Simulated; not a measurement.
**BeAu (P2_13): equation of state with a fit in Python**

Where is the equilibrium volume of BeAu (P2_13), and how stiff is it? The task is an equation of state with a fit, for BeAu (P2_13).

All numbers are computed with the Python package of the program. Level of theory: DFT PBEsol+D3(BJ), plane waves, PAW.

**1. Starting point**

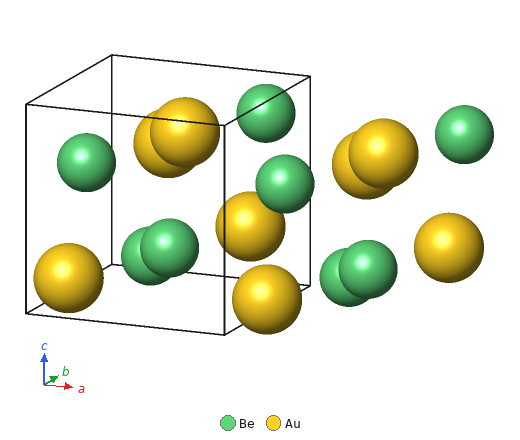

The structure that the script starts from, seen slightly off an axis (beryllium green, gold amber). 2×1×1 cells are drawn. Atoms on cell faces are repeated.

No structure file is read: the coordinates are typed or built in the script.

**2. The script**

Contents of beau.py:

```python
"""Equation of state of BeAu."""

import argparse
import logging
import sys
import warnings

import dft as az
import numpy as np

logging.basicConfig(stream=sys.stdout, format="[%(levelname)s] %(message)s")
logger = logging.getLogger("run")
logger.setLevel(logging.INFO)

parser = argparse.ArgumentParser(description="Equation of state of BeAu.")
parser.add_argument("--xc", required=True, help="exchange-correlation functional")
parser.add_argument("--vdw", default="d3bj", help="dispersion correction")
parser.add_argument("--tolerance", type=float, required=True, help="SCF tolerance (eV)")
parser.add_argument("--max-iterations", type=int, default=60, help="most SCF iterations")
parser.add_argument("--filling", required=True, help="how the bands are filled")
parser.add_argument("--sigma", type=float, default=0.2, help="smearing width (eV)")
parser.add_argument("--ecut", type=float, required=True, help="plane-wave cutoff (eV)")
parser.add_argument("--mesh", type=int, nargs=3, required=True, help="k-point sampling")
args = parser.parse_args()

vectors0 = np.array([
    [4.668, 0.0, 0.0],
    [0.0, 4.668, 0.0],
    [0.0, 0.0, 4.668],
])
sites = [
    ("Be", (0.844, 0.844, 0.844)),
    ("Be", (0.656, 0.156, 0.344)),
    ("Be", (0.344, 0.656, 0.156)),
    ("Be", (0.156, 0.344, 0.656)),
    ("Au", (0.15, 0.15, 0.15)),
    ("Au", (0.35, 0.85, 0.65)),
    ("Au", (0.65, 0.35, 0.85)),
    ("Au", (0.85, 0.65, 0.35)),
]


def on_lattice(cell):
    crystal = az.Crystal(lattice=az.Lattice.of(cell))
    for symbol, position in sites:
        crystal = crystal.atom(symbol, position)
    return crystal


def main() -> None:
    warnings.simplefilter("ignore", az.DeckWarning)

    # scale the volume, keep shape and fractions
    volumes, energies = [], []
    for scale in np.linspace(0.88, 1.12, 7):
        cell = vectors0 * scale ** (1 / 3)
        model = (
            on_lattice(cell).calculation()
            .functional(args.xc, dispersion=args.vdw)
            .scf(tolerance=args.tolerance, max_iterations=args.max_iterations, lower_state_search="standard")
            .occupations(args.filling, width=args.sigma)
            .basis(args.ecut)
            .kpoints(*args.mesh)
        )
        r = model.run(threads=1).report
        volumes.append(abs(np.linalg.det(cell)) / len(sites))
        energies.append(r["free_energy_ev"] / len(sites))
        logger.info(f"V = {volumes[-1]:8.4f} A^3/atom  F = {energies[-1]:.5f} eV/atom")

    # third-order Birch-Murnaghan: a cubic in V^(-2/3)
    x = np.array(volumes) ** (-2 / 3)
    poly = np.polynomial.Polynomial.fit(x, energies, 3).convert()
    roots = poly.deriv().roots()
    x0 = min((r.real for r in roots if abs(r.imag) < 1e-9 and poly.deriv(2)(r.real) > 0), key=lambda r: abs(r - x.mean()))
    v0 = x0 ** -1.5
    b0 = 4 / 9 * poly.deriv(2)(x0) * v0 ** (-7 / 3) * 160.21766
    b1 = 4 + 2 / 3 * x0 * poly.deriv(3)(x0) / poly.deriv(2)(x0)
    logger.info(f"V0 = {v0:.4f} A^3/atom, B0 = {b0:.1f} GPa, dB/dP = {b1:.2f}")


if __name__ == "__main__":
    main()
```

**3. Launch**

On the command line:

```bash
> python beau.py --xc pbesol --tolerance 1e-06 --filling fermi_dirac --ecut 500.0 --mesh 6 6 6
```

What it wrote:

```text
[INFO] V =  11.1888 A^3/atom  F = -6549.33089 eV/atom
[INFO] V =  11.6974 A^3/atom  F = -6549.37775 eV/atom
[INFO] V =  12.2060 A^3/atom  F = -6549.39329 eV/atom
[INFO] V =  12.7146 A^3/atom  F = -6549.38417 eV/atom
[INFO] V =  13.2232 A^3/atom  F = -6549.35566 eV/atom
[INFO] V =  13.7318 A^3/atom  F = -6549.31194 eV/atom
[INFO] V =  14.2403 A^3/atom  F = -6549.25635 eV/atom
[INFO] V0 = 12.2522 A^3/atom, B0 = 182.0 GPa, dB/dP = 4.80
```

It took 62 s on 1 thread of Arm Neoverse V2, shared host; peak memory 0.46 GiB.

**4. What each run gave**

From the records of these 7 runs:

```tsv
run	volume (Å³/atom)	energy from run 3 (meV/atom)	SCF cycles	CPU time (s)
1	11.189	62.40	6	8.2
2	11.697	15.54	6	8.1
3	12.206	0.00	6	8.3
4	12.715	9.12	6	8.6
5	13.223	37.63	6	8.9
6	13.732	81.35	6	9.2
7	14.240	136.93	6	9.6
```

Energies are free energies F = E - TS of the smeared occupations. 

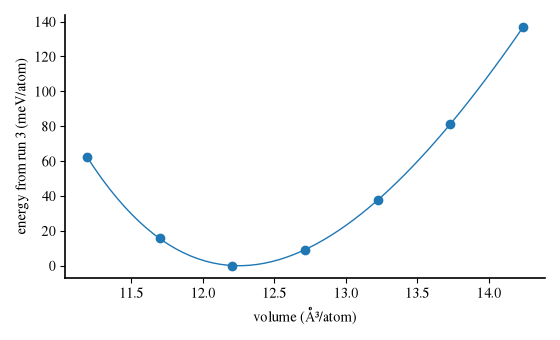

Energy against volume; the line is a third-order Birch-Murnaghan fit.

**5. Outcome**

| quantity | value |
| --- | --- |
| runs compared | 7 |
| range of energy | 136.93 meV/atom |
| lowest point, volume (Å³/atom) | 12.206 |
| equilibrium volume (fit) | 12.25 Å³/atom |
| bulk modulus (fit) | 182 GPa |

**Reading.** A third-order Birch-Murnaghan fit through the 7 points has its minimum at 12.25 Å³ an atom, 3.6 % below the typed cell, with a bulk modulus of 182 GPa and dB/dP = 4.8. From that minimum the energy rises by 62.5 meV an atom on the compressed side and 137.0 meV on the expanded side. Notes:
- Shape and fractional positions are held along the curve, so the bulk modulus is an upper value where they are free to relax.
- The mesh is modest for a metal, so energies can be off by several to tens of meV an atom and pressures by half a GPa or more; differences at equal mesh fare better.
- The smearing is wide enough that free energy and stress hold a thermal part of the electrons.
- Spin-orbit coupling, which matters for elements this heavy, is left out.
